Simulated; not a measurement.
Geometry relaxation of Ta₂N (part 1 of 2)

System: Ta₂N (P1, 3 atoms in the cell).
Method: DFT PBE, scalar-relativistic, plane waves, PAW, no spin polarisation.

The structure derives from a Materials Project entry. It belongs to a series of runs on one base structure; here: all atoms moved at random, sigma 0.15 A a component, cell strained at random, sigma 0.03; relaxed back.

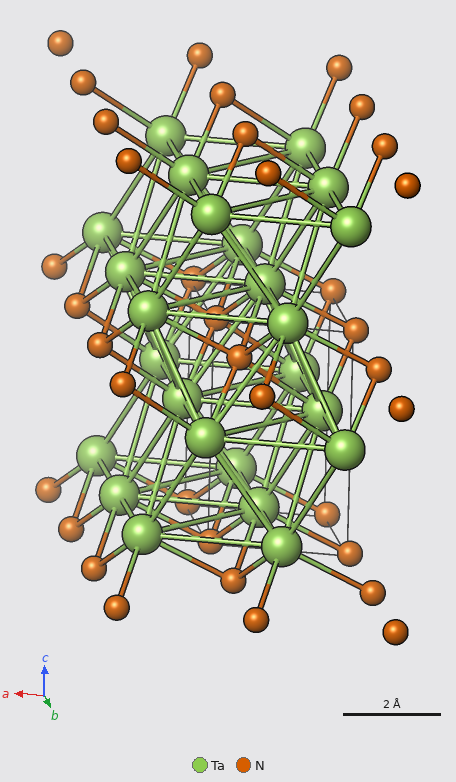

Figure 1. The starting structure (ball-and-stick view of the cell of the calculation, set on other vectors, repeated 2 × 3 × 2, seen at an oblique angle).

### The input
```yaml
crystal:
  lattice:
    - [3.1637121091, 0.0347597903, -0.0580554861]
    - [-1.5517531932, 2.6618780315, 0.0425906831]
    - [-0.0913923564, 0.0246541378, 4.782692453]
  atoms:
    - { symbol: Ta, position: [0.5777919454, 0.2715535809, 0.7352831977] }
    - { symbol: Ta, position: [0.3701747993, 0.6659169469, 0.2445315501] }
    - { symbol: "N", position: [0.0520332553, 0.0625294722, 0.0201852523] }
basis:
  ecutwfc: 420
kpoints:
  mp_grid: { grid: [12, 12, 8] }
hamiltonian:
  xc: pbe
scf:
  occupations: { method: gaussian, width: 0.15 }
output:
  forces: true
  stress: true
  eigenvalues: true
relax:
  adjacent_minimum: "off"
  f_tol: 0.01
  max_steps: 80
```

Machine: 1 thread of Arm Neoverse V2, 112 GiB of memory available, shared host.

Command:
```bash
dft run input.yaml --threads 1 --pin off --max-ram 2560MiB --backend cpu --events-out ev --progress --plain --runs-dir out
```

### Log
```
Warning: output.stress: scf.convergence.dr2_threshold = 1e-7 eV (the SCF's general default) is looser than the 3e-10 eV advised for a printed stress (1e-10 eV for each atom of the cell: 3). What an SCF threshold leaves in a stress goes as its square root, and in the free energy as the threshold itself, and one threshold admits the most on a small cell: of the crystals measured, under no hybrid functional and no lock of the moments, on runs that ended without the residual-converged pass, on stresses that held no estimate of that error, the worst erred by over 100 MPa in a component at 1e-7 eV an atom and by under 5 at 1e-10. Every solve of this run answers to scf.convergence.dr2_threshold, and the tensor of one is reported: a single SCF on the reported geometry and on this run's grids (its basis.xc_grid and basis.ecutrho_ratio typed), with scf.convergence.dr2_threshold at 3e-10 eV or tighter, prints it and tightens no other solve. Else set scf.convergence.dr2_threshold to 3e-10 eV or tighter. The threshold is an SCF's pass mark: one that does not reach it within its budget of iterations ends unconverged, or closes short of it on a stop that the run arms, and scf.convergence.dr2_threshold's page says what that costs each kind of run
Engine: dft, aarch64-unknown-linux-gnu
Pseudopotentials: kind: paw
Pseudopotential: Ta, paw, valence charge 13, recommended cutoff 420 eV (normal), Ta.paw
Pseudopotential: N, paw, valence charge 5, recommended cutoff 420 eV (normal), N.paw
Functional definition: PBE
  parameter kappa = 0.804
  parameter beta = 0.06672455060314922
  exchange = pbe_x(kappa = kappa, mu = beta*pi^2/3)
  correlation = pbe_c(beta = beta)
Crystal: 3 atoms, lattice volume = 40.520 Å³
Basis set: ecut = 420 eV, 787 PW (Γ), exchange–correlation on 48×48×64 points (8 copies of the dense FFT grid, shifted against one another)
Bands: 20, of which v1, the nominal top of the filled ones, is band 16 counted from 1 (15 counted from 0)
Symmetry: 1 space group operations
Space group: P1 (ITA 1), of the structure as read, at distance tolerance 3.4e-5 Å
k-points: 580 of 1152 (time reversal used)
Non-local potential: Ta, projectors of the file, l = 0: 3, l = 1: 2, l = 2: 2, l = 3: 1
Non-local potential: N, projectors of the file, l = 0: 2, l = 1: 2, l = 2: 1
PAW form: soft (Blöchl's): semilocal exchange-correlation on the pseudo side does not see the compensation charge
PAW one-centre angular grid: Ta, 590 points (default); XC on 64 Gauss nodes
PAW one-centre angular grid: N, 110 points (default); XC on 64 Gauss nodes
Initial density: superposition of atomic densities (neutral atoms: chi_scale 0, normalization atom), corrected by the library's trained network
Initial wavefunctions: pseudopotential atomic-orbital guess
Functional: x = pbe(κ = 0.804, μ = 0.2195149727645171), c = pbe(β = 0.06672455060314922)
SCF iter   1: F=—  HF=-20250.098021 eV  |F-HF|=—  |Δ(HF+E_count)|=         —  Δρ=7.44e-3  dr2=2.76e-2  ethr=1.77e-3  ⟨swp⟩=5.0  Hψ=51976  notcnv=0
preconditioner: auto → Kerker (q_TF=auto, 2.609 Å⁻¹)  [metal: Δε(μ)=0.010 eV  Ē_g=8.321 eV  σ=0.150 eV  W_gap=0.04  n_scr=10 (ndim 8)  ℏωp=22.6 eV  f_vac=0.000  D(μ)=1.28/eV (n_scr^D=8)]
SCF iter   2: F=—  HF=-20250.094700 eV  |F-HF|=—  |Δ(HF+E_count)|=   3.32e-3  Δρ=4.06e-3  dr2=6.17e-3  ethr=8.89e-5  ⟨swp⟩=1.0  Hψ=16240  notcnv=0
SCF iter   3: F=—  HF=-20250.094000 eV  |F-HF|=—  |Δ(HF+E_count)|=   6.99e-4  Δρ=1.18e-3  dr2=8.72e-4  ethr=1.99e-5  ⟨swp⟩=1.9  Hψ=13667  notcnv=0
SCF iter   4: F=—  HF=-20250.093862 eV  |F-HF|=—  |Δ(HF+E_count)|=   1.38e-4  Δρ=3.35e-4  dr2=3.92e-5  ethr=2.81e-6  ⟨swp⟩=2.0  Hψ=14874  notcnv=0
SCF iter   5: F=—  HF=-20250.093856 eV  |F-HF|=—  |Δ(HF+E_count)|=   6.40e-6  Δρ=1.46e-4  dr2=1.14e-5  ethr=1.27e-7  ⟨swp⟩=2.0  Hψ=15892  notcnv=0
SCF iter   6: F=-20250.093853 eV  HF=-20250.093854 eV  |F-HF|=3.09e-8  |Δ(HF+E_count)|=   2.01e-6  Δρ=2.68e-5  dr2=2.30e-7  ethr=8.06e-9  ⟨swp⟩=4.4  Hψ=50136  notcnv=0
SCF 1 converged in 6 iterations: F = -20250.093853 eV  dr2 = 2.30e-7
  greatest PAW one-centre occupation: 0.999 electrons in one spin orbital (limit 2), on the Ta atom at site 1 (counted from 0), in its partial waves of l = 0
relax step   1: F+E_penalty+E_count = -20250.09385347 eV  Δ(F+E_penalty+E_count) = +0.000e0 eV  max|allowed force component| = 3.445e0 eV/Å  Δτ_max = 0.0000 Å  (6 SCF iters, dr2 threshold 2.50e-6 eV, accepted)
Initial density: handed on by an earlier stage of this run
Initial wavefunctions: those handed on with the density
iter 1 solved again at ethr=3.10e-4 eV; its pass at ethr=3.10e-3 eV (dr2=9.62e-2 eV) is discarded
SCF iter   1: F=—  HF=-20250.772949 eV  |F-HF|=—  |Δ(HF+E_count)|=         —  Δρ=1.94e-2  dr2=9.57e-2  ethr=3.10e-4  ⟨swp⟩=1.0  Hψ=61319  notcnv=0  defer=42
preconditioner: auto → Kerker (q_TF=auto, 2.609 Å⁻¹)  [metal: Δε(μ)=0.009 eV  Ē_g=8.407 eV  σ=0.150 eV  W_gap=0.03  n_scr=10 (ndim 8)  ℏωp=22.6 eV  f_vac=0.000  D(μ)=1.16/eV (n_scr^D=2)]
SCF iter   2: F=—  HF=-20250.759284 eV  |F-HF|=—  |Δ(HF+E_count)|=   1.37e-2  Δρ=1.10e-2  dr2=3.04e-2  ethr=3.09e-4  ⟨swp⟩=1.0  Hψ=11488  notcnv=0  defer=42
SCF iter   3: F=—  HF=-20250.753240 eV  |F-HF|=—  |Δ(HF+E_count)|=   6.04e-3  Δρ=2.21e-3  dr2=2.17e-3  ethr=9.79e-5  ⟨swp⟩=2.5  Hψ=17557  notcnv=0  defer=46
SCF iter   4: F=—  HF=-20250.752898 eV  |F-HF|=—  |Δ(HF+E_count)|=   3.42e-4  Δρ=6.77e-4  dr2=1.28e-4  ethr=7.00e-6  ⟨swp⟩=2.0  Hψ=15097  notcnv=0  defer=60
SCF iter   5: F=—  HF=-20250.752891 eV  |F-HF|=—  |Δ(HF+E_count)|=   6.62e-6  Δρ=2.18e-4  dr2=1.89e-5  ethr=3.23e-7  ⟨swp⟩=5.5  Hψ=56916  notcnv=0
SCF iter   6: F=-20250.752887 eV  HF=-20250.752888 eV  |F-HF|=4.77e-7  |Δ(HF+E_count)|=   3.69e-6  Δρ=4.23e-5  dr2=9.17e-7  ethr=6.09e-8  ⟨swp⟩=6.0  Hψ=48353  notcnv=0
SCF 2 converged in 6 iterations: F = -20250.752887 eV  dr2 = 9.17e-7
relax step   2: F+E_penalty+E_count = -20250.75288728 eV  Δ(F+E_penalty+E_count) = -6.590e-1 eV  max|allowed force component| = 1.393e0 eV/Å  Δτ_max = 0.1936 Å  (6 SCF iters, dr2 threshold 1.00e-4 eV, accepted)
SCF iter   1: F=—  HF=-20250.859779 eV  |F-HF|=—  |Δ(HF+E_count)|=         —  Δρ=9.11e-3  dr2=2.13e-2  ethr=5.69e-4  ⟨swp⟩=4.1  Hψ=34687  notcnv=0  defer=118
preconditioner: auto → Kerker (q_TF=auto, 2.609 Å⁻¹)  [metal: Δε(μ)=0.003 eV  Ē_g=8.385 eV  σ=0.150 eV  W_gap=0.01  n_scr=10 (ndim 8)  ℏωp=22.6 eV  f_vac=0.000  D(μ)=1.16/eV (n_scr^D=2)]
SCF iter   2: F=—  HF=-20250.856463 eV  |F-HF|=—  |Δ(HF+E_count)|=   3.32e-3  Δρ=5.21e-3  dr2=7.41e-3  ethr=6.86e-5  ⟨swp⟩=1.0  Hψ=16258  notcnv=0  defer=108
SCF iter   3: F=—  HF=-20250.854787 eV  |F-HF|=—  |Δ(HF+E_count)|=   1.68e-3  Δρ=1.09e-3  dr2=5.66e-4  ethr=2.39e-5  ⟨swp⟩=2.0  Hψ=15567  notcnv=0  defer=108
SCF iter   4: F=—  HF=-20250.854694 eV  |F-HF|=—  |Δ(HF+E_count)|=   9.24e-5  Δρ=3.78e-4  dr2=3.85e-5  ethr=3.23e-7  ⟨swp⟩=6.2  Hψ=60227  notcnv=0
SCF iter   5: F=-20250.854689 eV  HF=-20250.854690 eV  |F-HF|=1.03e-6  |Δ(HF+E_count)|=   4.25e-6  Δρ=5.19e-5  dr2=1.60e-6  ethr=1.24e-7  ⟨swp⟩=6.1  Hψ=48694  notcnv=0
SCF 3 converged in 5 iterations: F = -20250.854689 eV  dr2 = 1.60e-6
  greatest PAW one-centre occupation: 0.999 electrons in one spin orbital (limit 2), on the Ta atom at site 0 (counted from 0), in its partial waves of l = 0
relax step   3: F+E_penalty+E_count = -20250.85468919 eV  Δ(F+E_penalty+E_count) = -1.018e-1 eV  max|allowed force component| = 1.480e-1 eV/Å  Δτ_max = 0.0678 Å  (5 SCF iters, dr2 threshold 1.00e-4 eV, accepted)
SCF iter   1: F=—  HF=-20250.855538 eV  |F-HF|=—  |Δ(HF+E_count)|=         —  Δρ=2.76e-3  dr2=8.87e-3  ethr=3.08e-5  ⟨swp⟩=2.1  Hψ=27034  notcnv=0  defer=82
preconditioner: auto → Kerker (q_TF=auto, 2.609 Å⁻¹)  [metal: Δε(μ)=0.000 eV  Ē_g=8.457 eV  σ=0.150 eV  W_gap=0.00  n_scr=10 (ndim 8)  ℏωp=22.6 eV  f_vac=0.000  D(μ)=1.05/eV (n_scr^D=2)]
SCF iter   2: F=—  HF=-20250.854280 eV  |F-HF|=—  |Δ(HF+E_count)|=   1.26e-3  Δρ=1.48e-3  dr2=3.03e-3  ethr=2.86e-5  ⟨swp⟩=1.0  Hψ=16244  notcnv=0  defer=78
SCF iter   3: F=—  HF=-20250.853574 eV  |F-HF|=—  |Δ(HF+E_count)|=   7.06e-4  Δρ=6.71e-4  dr2=5.22e-4  ethr=9.77e-6  ⟨swp⟩=2.0  Hψ=14409  notcnv=0  defer=78
SCF iter   4: F=—  HF=-20250.853420 eV  |F-HF|=—  |Δ(HF+E_count)|=   1.54e-4  Δρ=1.49e-4  dr2=5.46e-6  ethr=1.68e-6  ⟨swp⟩=2.0  Hψ=15621  notcnv=0  defer=78
SCF iter   5: F=-20250.853420 eV  HF=-20250.853420 eV  |F-HF|=1.13e-7  |Δ(HF+E_count)|=   5.06e-7  Δρ=2.37e-5  dr2=2.27e-7  ethr=4.42e-9  ⟨swp⟩=7.5  Hψ=55695  notcnv=0
SCF 4 converged in 5 iterations: F = -20250.853420 eV  dr2 = 2.27e-7
relax step   4: F+E_penalty+E_count = -20250.85341954 eV  Δ(F+E_penalty+E_count) = +1.270e-3 eV  max|allowed force component| = 2.504e-1 eV/Å  Δτ_max = 0.0167 Å  (5 SCF iters, dr2 threshold 1.37e-6 eV, rejected (line search))
SCF iter   1: F=—  HF=-20250.856791 eV  |F-HF|=—  |Δ(HF+E_count)|=         —  Δρ=1.81e-3  dr2=4.03e-3  ethr=1.16e-4  ⟨swp⟩=2.0  Hψ=22673  notcnv=0  defer=5
preconditioner: auto → Kerker (q_TF=auto, 2.609 Å⁻¹)  [metal: Δε(μ)=0.004 eV  Ē_g=8.397 eV  σ=0.150 eV  W_gap=0.02  n_scr=10 (ndim 8)  ℏωp=22.6 eV  f_vac=0.000  D(μ)=1.14/eV (n_scr^D=2)]
SCF iter   2: F=—  HF=-20250.856248 eV  |F-HF|=—  |Δ(HF+E_count)|=   5.43e-4  Δρ=9.63e-4  dr2=1.36e-3  ethr=1.30e-5  ⟨swp⟩=1.0  Hψ=16241  notcnv=0  defer=5
SCF iter   3: F=—  HF=-20250.855930 eV  |F-HF|=—  |Δ(HF+E_count)|=   3.18e-4  Δρ=4.72e-4  dr2=2.67e-4  ethr=4.40e-6  ⟨swp⟩=2.0  Hψ=14253  notcnv=0  defer=5
SCF iter   4: F=—  HF=-20250.855869 eV  |F-HF|=—  |Δ(HF+E_count)|=   6.14e-5  Δρ=9.89e-5  dr2=2.37e-6  ethr=8.60e-7  ⟨swp⟩=2.0  Hψ=15526  notcnv=0  defer=5
SCF iter   5: F=—  HF=-20250.855837 eV  |F-HF|=—  |Δ(HF+E_count)|=   3.18e-5  Δρ=1.41e-5  dr2=8.47e-8  ethr=3.23e-10  ⟨swp⟩=5.2  Hψ=59472  notcnv=0
SCF iter   6: F=-20250.855837 eV  HF=-20250.855837 eV  |F-HF|=1.79e-9  |Δ(HF+E_count)|=   1.56e-8  Δρ=3.37e-6  dr2=4.71e-9  ethr=2.73e-10  ⟨swp⟩=3.0  Hψ=40494  notcnv=0
SCF 5 converged in 6 iterations: F = -20250.855837 eV  dr2 = 4.71e-9
relax step   5: F+E_penalty+E_count = -20250.85583703 eV  Δ(F+E_penalty+E_count) = -1.148e-3 eV  max|allowed force component| = 1.365e-2 eV/Å  Δτ_max = 0.0083 Å  (6 SCF iters, accepted)
SCF iter   1: F=—  HF=-20250.855910 eV  |F-HF|=—  |Δ(HF+E_count)|=         —  Δρ=3.06e-4  dr2=2.74e-5  ethr=6.62e-6  ⟨swp⟩=1.9  Hψ=22258  notcnv=0
preconditioner: auto → Kerker (q_TF=auto, 2.609 Å⁻¹)  [metal: Δε(μ)=0.003 eV  Ē_g=8.409 eV  σ=0.150 eV  W_gap=0.01  n_scr=10 (ndim 8)  ℏωp=22.6 eV  f_vac=0.000  D(μ)=1.13/eV (n_scr^D=2)]
SCF iter   2: F=—  HF=-20250.855876 eV  |F-HF|=—  |Δ(HF+E_count)|=   3.42e-5  Δρ=1.74e-4  dr2=9.29e-6  ethr=8.85e-8  ⟨swp⟩=2.0  Hψ=18978  notcnv=0
SCF iter   3: F=—  HF=-20250.855874 eV  |F-HF|=—  |Δ(HF+E_count)|=   2.17e-6  Δρ=3.86e-5  dr2=8.54e-7  ethr=3.00e-8  ⟨swp⟩=2.0  Hψ=15691  notcnv=0
SCF iter   4: F=-20250.855874 eV  HF=-20250.855874 eV  |F-HF|=2.07e-8  |Δ(HF+E_count)|=   1.48e-7  Δρ=1.29e-5  dr2=4.45e-8  ethr=3.23e-10  ⟨swp⟩=3.7  Hψ=47429  notcnv=0
SCF 6 converged in 4 iterations: F = -20250.855874 eV  dr2 = 4.45e-8
relax step   6: F+E_penalty+E_count = -20250.85587388 eV  Δ(F+E_penalty+E_count) = -3.685e-5 eV  max|allowed force component| = 6.858e-4 eV/Å  Δτ_max = 0.0024 Å  (4 SCF iters, accepted)
```

Cost: the PBE relaxation behind this (3 atoms in its input) needed 4.3 min on one thread of Arm Neoverse V2. The machine was shared, so the time is rough. The program was a development build.
